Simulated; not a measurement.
# CSF+ (triplet): one geometry, many settings

Aim: run CSF+ (triplet) at one geometry under a spread of methods and options, and see what each costs and gives.

Program: an electronic-structure code, Gaussian basis. Level of theory: the settings change from run to run. These are calculated values, not measurements.

26 further runs of the same task are left out: 11 that didn't finish, 15 set aside as unsound or not needed.

## Step 1: What is computed

The geometry is a PBE0/def2-TZVP stationary point (not a proven minimum) of the parent state, kept for this charge and spin.

3 atoms, charge 1, spin multiplicity 3.

Atoms are counted from 1 here; the program's logs count them from 0.

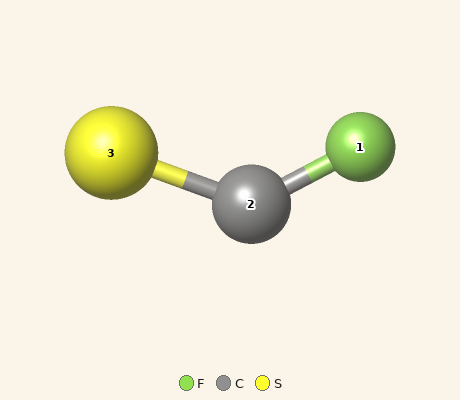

The geometry (fluorine green, carbon grey, sulfur yellow); atoms are numbered from 1 in the order of the file.

## Step 2: HF/cc-pVDZ

in.yaml

```yaml
crystal:
  periodic: [false, false, false]
  atoms:
    - {symbol: F, position_ang: [0.000000, -0.166439, 1.549273]}
    - {symbol: C, position_ang: [0.000000, 0.451313, 0.410307]}
    - {symbol: S, position_ang: [0.000000, -0.070435, -1.071629]}
basis:
  gaussian: {orbitals: cc-pVDZ}
total_charge: 1
magnetization: {spin_polarized: false, initial_magnetization: 2}
hamiltonian: {xc: hf, pseudopotentials: {relativity: scalar}}
output: {forces: true, orbitals: {seedname: orbitals}}
```

Run with:

```bash
dft run in.yaml --threads 1 --pin off --events-out ev --progress --plain --max-ram 2393MiB
```

Log:

```text
Functional definition: HF
  name "HF"
  cite "Fock, Z. Phys. 61, 126 (1930) doi:10.1007/BF01340294"
  parent pbe
  exchange = exact_x
  correlation = 0
454 factors; integrals over basis functions are off by at most 8.3e-4 eV
mean field evaluation 1: about -14565.7690 eV, gradient 4.1e1 eV
mean field evaluation 2: about -14565.7784 eV, gradient 4.1e1 eV
mean field evaluation 4: about -14569.8886 eV, gradient 4.8e0 eV
mean field evaluation 8: about -14570.0400 eV, gradient 1.7e-1 eV
mean field evaluation 16: about -14568.8673 eV, gradient 6.2e0 eV
mean field evaluation 32: about -14569.5265 eV, gradient 8.2e-1 eV
mean field evaluation 64: about -14570.0400 eV, gradient 1.9e-1 eV
mean field -14570.04024722 eV, -535.4391031572 hartree, gradient 1.6e-5 eV, S^2 2.000000; 2 other end points of the search recorded, 0 dependent functions left out
the calculation of the forces begins
reference -14570.04024722 eV, -535.4391031572 hartree; 16, 14 occupied and 30, 32 virtual orbitals, 454 factors
Total energy: -14570.04024722 eV, -535.4391031572 hartree
Relativity: scalar
Atom 0 at     0.000000    -0.166439     1.549273 Å, force     0.000000     1.334311    -3.690961 eV/Å
Atom 1 at     0.000000     0.451313     0.410307 Å, force    -0.000000     0.374551     7.087352 eV/Å
Atom 2 at     0.000000    -0.070435    -1.071629 Å, force    -0.000000    -1.708862    -3.396391 eV/Å
Dipole moment:     0.000000     0.159428    -0.410125 e Å
```

Wall time 2.9 s (1 thread of AMD EPYC, shared host).

## Step 3: NEVPT4(SD)(6,4)/STO-3G

in.yaml

```yaml
crystal:
  periodic: [false, false, false]
  atoms:
    - {symbol: F, position_ang: [0.000000, -0.166439, 1.549273]}
    - {symbol: C, position_ang: [0.000000, 0.451313, 0.410307]}
    - {symbol: S, position_ang: [0.000000, -0.070435, -1.071629]}
basis:
  gaussian: {orbitals: STO-3G, fitting: {mean_field: def2-universal-jkfit}, point_charges: [{charge: -0.50, position_ang: [4.513, 0.733, 0.000]}]}
total_charge: 1
magnetization: {spin_polarized: false, initial_magnetization: 2}
correlation: {method: fic_nevpt4_sd, electrons: valence, active_space: {window: {electrons: 6, orbitals: 4}}}
```

The command is unchanged.

Log:

```text
Functional definition: HF
  name "HF"
  cite "Fock, Z. Phys. 61, 126 (1930) doi:10.1007/BF01340294"
  parent pbe
  exchange = exact_x
  correlation = 0
280 factors; integrals over basis functions are off by at most 8.7e-3 eV
mean field evaluation 1: about -14373.1481 eV, gradient 2.5e1 eV
mean field evaluation 2: about -14374.4788 eV, gradient 2.1e1 eV
mean field evaluation 4: about -14376.2548 eV, gradient 1.9e0 eV
mean field evaluation 8: about -14376.2816 eV, gradient 1.8e-2 eV
mean field evaluation 16: about -14376.2808 eV, gradient 1.5e-1 eV
mean field -14376.28159916 eV, -528.3186041754 hartree, gradient 1.3e-6 eV, S^2 2.000000; 4 other end points of the search recorded, 0 dependent functions left out
reference -14376.28159916 eV, -528.3186041754 hartree; 16, 14 occupied and 3, 5 virtual orbitals, 280 factors
state -14376.29187817 eV, -528.3189819223 hartree
state -14376.29187817 eV, -528.3189819223 hartree; corrected -14379.62729714 eV, -528.4415563083 hartree
Total energy: -14379.62729714 eV, -528.4415563083 hartree
```

Wall time 1.9 s (1 thread of AMD EPYC, shared host).

From the report: 16 determinants; active occupations 2.00, 2.00, 1.00, 1.00.

## Step 4: CASSCF(4,5)/cc-pVDZ

in.yaml

```yaml
crystal:
  periodic: [false, false, false]
  atoms:
    - {symbol: F, position_ang: [0.000000, -0.166439, 1.549273]}
    - {symbol: C, position_ang: [0.000000, 0.451313, 0.410307]}
    - {symbol: S, position_ang: [0.000000, -0.070435, -1.071629]}
basis:
  gaussian: {orbitals: cc-pVDZ}
total_charge: 1
magnetization: {spin_polarized: false, initial_magnetization: 2}
correlation: {active_space: {window: {electrons: 4, orbitals: 5}}}
```

The command is unchanged.

Log:

```text
Functional definition: HF
  name "HF"
  cite "Fock, Z. Phys. 61, 126 (1930) doi:10.1007/BF01340294"
  parent pbe
  exchange = exact_x
  correlation = 0
454 factors; integrals over basis functions are off by at most 8.3e-4 eV
mean field evaluation 1: about -14537.0433 eV, gradient 4.1e1 eV
mean field evaluation 2: about -14537.0527 eV, gradient 4.1e1 eV
mean field evaluation 4: about -14541.1539 eV, gradient 4.8e0 eV
mean field evaluation 8: about -14541.3042 eV, gradient 1.7e-1 eV
mean field evaluation 16: about -14540.5637 eV, gradient 7.9e-2 eV
mean field evaluation 32: about -14541.2532 eV, gradient 8.8e-1 eV
mean field -14541.30451800 eV, -534.3830845862 hartree, gradient 8.9e-6 eV, S^2 2.000000; 6 other end points of the search recorded, 0 dependent functions left out
reference -14541.30451800 eV, -534.3830845862 hartree; 16, 14 occupied and 30, 32 virtual orbitals, 454 factors
state -14542.02368227 eV, -534.4095133857 hartree
Total energy: -14542.02368227 eV, -534.4095133857 hartree
```

It took 8 s on 1 thread of AMD EPYC, shared host.

From the report: 100 determinants; active occupations 1.91, 1.02, 0.98, 0.09, 0.00.

## Step 5: HF/def2-SVP

Changes to in.yaml since step 4:

```diff
@@ -7,5 +7,6 @@
 basis:
-  gaussian: {orbitals: cc-pVDZ}
+  gaussian: {orbitals: def2-SVP}
 total_charge: 1
 magnetization: {spin_polarized: false, initial_magnetization: 2}
-correlation: {active_space: {window: {electrons: 4, orbitals: 5}}}
+hamiltonian: {xc: hf}
+output: {forces: true, orbitals: {seedname: orbitals}}
```

The command is unchanged.

Log:

```text
Functional definition: HF
  name "HF"
  cite "Fock, Z. Phys. 61, 126 (1930) doi:10.1007/BF01340294"
  parent pbe
  exchange = exact_x
  correlation = 0
434 factors; integrals over basis functions are off by at most 1.1e-3 eV
mean field evaluation 1: about -14530.0991 eV, gradient 4.1e1 eV
mean field evaluation 2: about -14530.1812 eV, gradient 4.1e1 eV
mean field evaluation 4: about -14534.3468 eV, gradient 4.8e0 eV
mean field evaluation 8: about -14534.4972 eV, gradient 9.3e-1 eV
mean field evaluation 16: about -14455.0012 eV, gradient 1.4e2 eV
mean field evaluation 32: about -14533.6804 eV, gradient 1.7e0 eV
mean field evaluation 64: about -14533.5810 eV, gradient 4.3e0 eV
mean field -14534.50178734 eV, -534.1330888455 hartree, gradient 2.0e-5 eV, S^2 2.000000; 2 other end points of the search recorded, 0 dependent functions left out
the calculation of the forces begins
reference -14534.50178734 eV, -534.1330888455 hartree; 16, 14 occupied and 30, 32 virtual orbitals, 434 factors
Total energy: -14534.50178734 eV, -534.1330888455 hartree
Atom 0 at     0.000000    -0.166439     1.549273 Å, force    -0.000000     1.571358    -4.102414 eV/Å
Atom 1 at     0.000000     0.451313     0.410307 Å, force     0.000000     0.028682     7.220020 eV/Å
Atom 2 at     0.000000    -0.070435    -1.071629 Å, force    -0.000000    -1.600040    -3.117605 eV/Å
Dipole moment:    -0.000000     0.173054    -0.397645 e Å
```

Run time: 2.3 s. Hardware: 1 thread of AMD EPYC, shared host.

## Step 6: NEVPT2(14,8)/def2-SVP

Changes to in.yaml since step 5:

```diff
@@ -10,3 +10,4 @@
 magnetization: {spin_polarized: false, initial_magnetization: 2}
-hamiltonian: {xc: hf}
-output: {forces: true, orbitals: {seedname: orbitals}}
+correlation: {method: sc_nevpt2, electrons: outside_noble_gas, active_space: {window: {electrons: 14, orbitals: 8}, states: [{multiplicity: 3, weights: [1, 1, 0.5, 1]}]}}
+accuracy: high
+output: {forces: true}
```

The command is unchanged.

Log:

```text
Functional definition: HF
  name "HF"
  cite "Fock, Z. Phys. 61, 126 (1930) doi:10.1007/BF01340294"
  parent pbe
  exchange = exact_x
  correlation = 0
882 factors; integrals over basis functions are off by at most 3.3e-9 eV
mean field evaluation 1: about -14530.0750 eV, gradient 4.2e1 eV
mean field evaluation 2: about -14530.1769 eV, gradient 4.1e1 eV
mean field evaluation 4: about -14534.3462 eV, gradient 4.8e0 eV
mean field evaluation 8: about -14534.4974 eV, gradient 9.3e-1 eV
mean field evaluation 16: about -14534.5019 eV, gradient 1.4e-7 eV
mean field evaluation 32: about -14533.7468 eV, gradient 2.8e-8 eV
mean field evaluation 64: about -14533.7440 eV, gradient 7.1e-1 eV
mean field -14534.50188422 eV, -534.1330924060 hartree, gradient 1.8e-8 eV, S^2 2.000000; 6 other end points of the search recorded, 0 dependent functions left out
reference -14534.50188422 eV, -534.1330924060 hartree; 16, 14 occupied and 30, 32 virtual orbitals, 882 factors
state -14534.31380449 eV, -534.1261806033 hartree
state -14533.57169632 eV, -534.0989086311 hartree
state -14529.23834216 eV, -533.9396608030 hartree
state -14528.51692583 eV, -533.9131492418 hartree
state -14534.31380449 eV, -534.1261806033 hartree; corrected -14543.87394478 eV, -534.4775092787 hartree
state -14533.57169632 eV, -534.0989086311 hartree; corrected -14543.28911165 eV, -534.4560170579 hartree
state -14529.23834216 eV, -533.9396608030 hartree; corrected -14539.46539582 eV, -534.3154980929 hartree
state -14528.51692583 eV, -533.9131492418 hartree; corrected -14538.95164600 eV, -534.2966181353 hartree
WARN: 1 active orbitals are nearly empty or full. The corrections depend on them more than the energy does, and are more stable in an active space without them
the calculation of the forces begins
Total energy: -14541.67068581 eV, -534.3965410052 hartree
Atom 0 at     0.000000    -0.166439     1.549273 Å, force     0.000000     0.284636    -3.167607 eV/Å
Atom 1 at     0.000000     0.451313     0.410307 Å, force    -0.000000     2.611838     8.265437 eV/Å
Atom 2 at     0.000000    -0.070435    -1.071629 Å, force     0.000000    -2.896473    -5.097830 eV/Å
Dipole moment:     0.000000    -0.052967    -0.443851 e Å
```

It took 14 s on 1 thread of AMD EPYC, shared host.

From the report: 40 determinants; active occupations (of the averaged states) 2.00, 2.00, 2.00, 2.00, 1.86, 1.43, 1.43, 1.29. The report marks this result as in doubt.

## Step 7: CCSD/cc-pVDZ

in.yaml

```yaml
crystal:
  periodic: [false, false, false]
  atoms:
    - {symbol: F, position_ang: [0.000000, -0.166439, 1.549273]}
    - {symbol: C, position_ang: [0.000000, 0.451313, 0.410307]}
    - {symbol: S, position_ang: [0.000000, -0.070435, -1.071629]}
basis:
  gaussian: {orbitals: cc-pVDZ}
total_charge: 1
magnetization: {spin_polarized: true, initial_magnetization: 2}
hamiltonian: {xc: {name: B3LYP}}
correlation: {method: ccsd, electrons: outside_noble_gas}
accuracy: high
scf: {omitted_lower_state_checks: [cluster_reference]}
```

Same command.

Log:

```text
Functional definition: B3LYP
  name "B3LYP"
  cite "Stephens, Devlin, Chabalowski & Frisch, J. Phys. Chem. 98, 11623 (1994) doi:10.1021/j100096a001"
  cite "Becke, Phys. Rev. A 38, 3098 (1988) doi:10.1103/PhysRevA.38.3098"
  cite "Lee, Yang & Parr, Phys. Rev. B 37, 785 (1988) doi:10.1103/PhysRevB.37.785"
  cite "Vosko, Wilk & Nusair, Can. J. Phys. 58, 1200 (1980) doi:10.1139/p80-159"
  parameter a0 = 0.2
  parameter ax = 0.72
  parameter ac = 0.81
  exchange = (1 - a0 - ax)*slater_x + ax*b88_x + a0*exact_x
  correlation = (1 - ac)*vwn_rpa_c + ac*lyp_c
these checks for a lower state are left out or cut short: cluster_reference
930 factors; integrals over basis functions are off by at most 3.4e-9 eV
mean field evaluation 1: about -14566.6573 eV, gradient 4.7e1 eV
mean field evaluation 2: about -14566.8086 eV, gradient 4.7e1 eV
mean field evaluation 4: about -14574.7287 eV, gradient 1.6e1 eV
mean field evaluation 8: about -14575.9776 eV, gradient 3.9e-1 eV
mean field evaluation 16: about -14575.9866 eV, gradient 1.4e-3 eV
mean field evaluation 32: about -14575.6564 eV, gradient 2.4e0 eV
mean field -14575.98662281 eV, -535.6576284298 hartree, gradient 8.2e-8 eV, S^2 2.004355; 3 other end points of the search recorded, 0 dependent functions left out
7 core orbitals not correlated: weight in the atoms' cores, before any rotation towards them, 1.000 or more for the frozen orbitals, at most 0.000 for the correlated occupied ones
reference -14540.75808446 eV, -534.3630035239 hartree; 9, 7 occupied and 30, 32 virtual orbitals, 930 factors
second order -11.42929762 eV of doubles, -0.49829327 eV of singles
cycle   1  -11.15408005 eV  change    7.4e-1 eV  update   1.4e-1
cycle   2  -11.64601921 eV  change   -4.9e-1 eV  update   7.0e-2
cycle   3  -11.75038807 eV  change   -1.0e-1 eV  update   1.6e-2
cycle   4  -11.76850779 eV  change   -1.8e-2 eV  update   8.8e-3
cycle   5  -11.76725905 eV  change    1.2e-3 eV  update   5.1e-3
cycle   6  -11.77021207 eV  change   -3.0e-3 eV  update   2.6e-3
cycle   7  -11.77068259 eV  change   -4.7e-4 eV  update   1.0e-3
cycle   8  -11.77097223 eV  change   -2.9e-4 eV  update   4.4e-4
cycle   9  -11.77125417 eV  change   -2.8e-4 eV  update   2.0e-4
cycle  10  -11.77118364 eV  change    7.1e-5 eV  update   8.6e-5
cycle  11  -11.77118746 eV  change   -3.8e-6 eV  update   4.1e-5
cycle  12  -11.77121364 eV  change   -2.6e-5 eV  update   2.2e-5
cycle  13  -11.77120330 eV  change    1.0e-5 eV  update   9.5e-6
cycle  14  -11.77120981 eV  change   -6.5e-6 eV  update   4.0e-6
cycle  15  -11.77120579 eV  change    4.0e-6 eV  update   1.9e-6
cycle  16  -11.77120522 eV  change    5.8e-7 eV  update   7.1e-7
cycle  17  -11.77120603 eV  change   -8.1e-7 eV  update   2.5e-7
cycle  18  -11.77120578 eV  change    2.5e-7 eV  update   1.3e-7
cycle  19  -11.77120588 eV  change   -1.1e-7 eV  update   5.6e-8
cycle  20  -11.77120608 eV  change   -1.9e-7 eV  update   1.4e-7
cycle  21  -11.77120605 eV  change    2.3e-8 eV  update   4.6e-8
cycle  22  -11.77120608 eV  change   -2.5e-8 eV  update   1.8e-8
cycle  23  -11.77120608 eV  change  -1.3e-10 eV  update   7.5e-9
cycle  24  -11.77120608 eV  change   -2.7e-9 eV  update   3.5e-9
cycle  25  -11.77120608 eV  change    1.4e-9 eV  update   1.7e-9
Total energy: -14552.52929054 eV, -534.7955873686 hartree
Checks for a lower state left out: cluster_reference
```

Wall time 15 s (1 thread of AMD EPYC, shared host).

From the report: ⟨S²⟩ of the determinant 2.004 (pure triplet: 2.00); correlation -11.7712 eV; T1 0.012; largest double amplitude 0.10. The orbitals are Kohn-Sham ones, so correlation energy and T1 don't compare with those on Hartree-Fock orbitals.

## Step 8: HF/def2-SVP

in.yaml

```yaml
crystal:
  periodic: [false, false, false]
  atoms:
    - {symbol: F, position_ang: [0.000000, -0.166439, 1.549273]}
    - {symbol: C, position_ang: [0.000000, 0.451313, 0.410307]}
    - {symbol: S, position_ang: [0.000000, -0.070435, -1.071629]}
basis:
  gaussian: {orbitals: def2-SVP}
total_charge: 1
magnetization: {spin_polarized: false, initial_magnetization: 2}
hamiltonian: {xc: hf}
output: {orbitals: {seedname: orbitals}}
```

Same command.

Log:

```text
Functional definition: HF
  name "HF"
  cite "Fock, Z. Phys. 61, 126 (1930) doi:10.1007/BF01340294"
  parent pbe
  exchange = exact_x
  correlation = 0
434 factors; integrals over basis functions are off by at most 1.1e-3 eV
mean field evaluation 1: about -14530.0991 eV, gradient 4.1e1 eV
mean field evaluation 2: about -14530.1812 eV, gradient 4.1e1 eV
mean field evaluation 4: about -14534.3468 eV, gradient 4.8e0 eV
mean field evaluation 8: about -14534.4972 eV, gradient 9.3e-1 eV
mean field evaluation 16: about -14455.0012 eV, gradient 1.4e2 eV
mean field evaluation 32: about -14533.6804 eV, gradient 1.7e0 eV
mean field evaluation 64: about -14533.5810 eV, gradient 4.3e0 eV
mean field -14534.50178734 eV, -534.1330888455 hartree, gradient 2.0e-5 eV, S^2 2.000000; 2 other end points of the search recorded, 0 dependent functions left out
reference -14534.50178734 eV, -534.1330888455 hartree; 16, 14 occupied and 30, 32 virtual orbitals, 434 factors
Total energy: -14534.50178734 eV, -534.1330888455 hartree
```

It took 2.9 s on 1 thread of AMD EPYC, shared host.

## Step 9: MP2 on UHF/cc-pVDZ

in.yaml

```yaml
crystal:
  periodic: [false, false, false]
  atoms:
    - {symbol: F, position_ang: [0.000000, -0.166439, 1.549273]}
    - {symbol: C, position_ang: [0.000000, 0.451313, 0.410307]}
    - {symbol: S, position_ang: [0.000000, -0.070435, -1.071629]}
basis:
  gaussian: {orbitals: cc-pVDZ}
total_charge: 1
magnetization: {spin_polarized: true, initial_magnetization: 2}
correlation: {method: mp2, electrons: valence}
accuracy: high
```

Same command.

Log:

```text
Functional definition: HF
  name "HF"
  cite "Fock, Z. Phys. 61, 126 (1930) doi:10.1007/BF01340294"
  parent pbe
  exchange = exact_x
  correlation = 0
930 factors; integrals over basis functions are off by at most 3.4e-9 eV
mean field evaluation 1: about -14537.1598 eV, gradient 3.0e1 eV
mean field evaluation 2: about -14537.1699 eV, gradient 3.0e1 eV
mean field evaluation 4: about -14541.2466 eV, gradient 3.6e0 eV
mean field evaluation 8: about -14541.4869 eV, gradient 2.0e-1 eV
mean field evaluation 16: about -14541.4904 eV, gradient 2.6e-8 eV
mean field evaluation 32: about -14541.1400 eV, gradient 1.5e0 eV
mean field evaluation 64: about -14541.4904 eV, gradient 2.6e-8 eV
mean field -14541.49036819 eV, -534.3899144548 hartree, gradient 2.6e-8 eV, S^2 2.024267; 8 other end points of the search recorded, 0 dependent functions left out
7 core orbitals not correlated: weight in the atoms' cores, before any rotation towards them, 1.000 or more for the frozen orbitals, at most 0.000 for the correlated occupied ones
reference -14541.49036819 eV, -534.3899144548 hartree; 9, 7 occupied and 30, 32 virtual orbitals, 930 factors
second order -10.46471505 eV of doubles, -0.00000000 eV of singles
Total energy: -14551.95508323 eV, -534.7744856394 hartree
```

Run time: 6.5 s. Hardware: 1 thread of AMD EPYC, shared host.

From the report: ⟨S²⟩ of the determinant 2.024 (pure triplet: 2.00).

## Step 10: CASSCF(6,4)/cc-pVDZ

Changes to in.yaml since step 9:

```diff
@@ -9,4 +9,4 @@
 total_charge: 1
-magnetization: {spin_polarized: true, initial_magnetization: 2}
-correlation: {method: mp2, electrons: valence}
-accuracy: high
+magnetization: {spin_polarized: false, initial_magnetization: 2}
+correlation: {active_space: {window: {electrons: 6, orbitals: 4}, states: [{multiplicity: 3, weights: [1, 0.5]}], root: 1}}
+output: {forces: true}
```

Launched as before.

Log:

```text
Functional definition: HF
  name "HF"
  cite "Fock, Z. Phys. 61, 126 (1930) doi:10.1007/BF01340294"
  parent pbe
  exchange = exact_x
  correlation = 0
842 factors; integrals over basis functions are off by at most 1.1e-7 eV
mean field evaluation 1: about -14537.0433 eV, gradient 4.1e1 eV
mean field evaluation 2: about -14537.0528 eV, gradient 4.1e1 eV
mean field evaluation 4: about -14541.1540 eV, gradient 4.8e0 eV
mean field evaluation 8: about -14541.3044 eV, gradient 1.7e-1 eV
mean field evaluation 16: about -14540.5638 eV, gradient 7.9e-2 eV
mean field evaluation 32: about -14541.2533 eV, gradient 8.8e-1 eV
mean field -14541.30462770 eV, -534.3830886175 hartree, gradient 8.9e-6 eV, S^2 2.000000; 6 other end points of the search recorded, 0 dependent functions left out
reference -14541.30462770 eV, -534.3830886175 hartree; 16, 14 occupied and 30, 32 virtual orbitals, 842 factors
state -14541.28618393 eV, -534.3824108218 hartree
state -14540.51854663 eV, -534.3542006714 hartree
the calculation of the forces begins
Total energy: -14540.51854663 eV, -534.3542006714 hartree
Atom 0 at     0.000000    -0.166439     1.549273 Å, force    -0.000000     1.792257    -3.673100 eV/Å
Atom 1 at     0.000000     0.451313     0.410307 Å, force     0.000000     0.080248     8.555126 eV/Å
Atom 2 at     0.000000    -0.070435    -1.071629 Å, force    -0.000000    -1.872505    -4.882026 eV/Å
Dipole moment:    -0.000000     0.132164    -0.317919 e Å
```

Wall time 9 s (1 thread of AMD EPYC, shared host).

From the report: 16 determinants; active occupations (of the averaged states) 2.00, 1.67, 1.33, 1.00.

## Step 11: The runs in one table

Where basis and cores are those of an earlier UCCSDT(Q)/cc-pVDZ run (-14553.1658 eV), and the state is the same kind, the miss against it is given. † marks a result that the program doubts.

```csv
level,correlated,functions,energy (eV),from UCCSDT(Q) (meV),time
HF/cc-pVDZ (relativity set),,46,-14570.0402,,2.9 s
"NEVPT4(SD)(6,4)/STO-3G (beside a point charge)",valence,19,-14379.6273,,1.9 s
"CASSCF(4,5)/cc-pVDZ",,46,-14542.0237,11142.1,8 s
HF/def2-SVP,,46,-14534.5018,,2.3 s
"NEVPT2(14,8)/def2-SVP (mean of several states) †",outside noble gas,46,-14541.6707,,14 s
CCSD/cc-pVDZ (on B3LYP orbitals),outside noble gas,46,-14552.5293,636.5,15 s
HF/def2-SVP,,46,-14534.5018,,2.9 s
MP2 on UHF/cc-pVDZ,valence,46,-14551.9551,1210.7,6.5 s
"CASSCF(6,4)/cc-pVDZ (excited root 1 of an average)",,46,-14540.5185,,9 s
```

## Step 12: Results

| quantity | value |
| --- | --- |
| runs | 9 |
| quickest | NEVPT4(SD)(6,4)/STO-3G (beside a point charge), 1.9 s |
| slowest | CCSD/cc-pVDZ (on B3LYP orbitals), 15 s |

In words: Total energies in different bases, with other cores or another treatment of relativity can't be set against each other. CCSD/cc-pVDZ (on B3LYP orbitals) took 8 times as long as NEVPT4(SD)(6,4)/STO-3G (beside a point charge); the jobs differ in more than the method. Among the correlated runs with a miss given, it spans +637 to +1211 meV. Hartree-Fock, CASSCF and CASCI lack dynamic correlation by design. Cores frozen from Kohn-Sham orbitals shift the total energy.
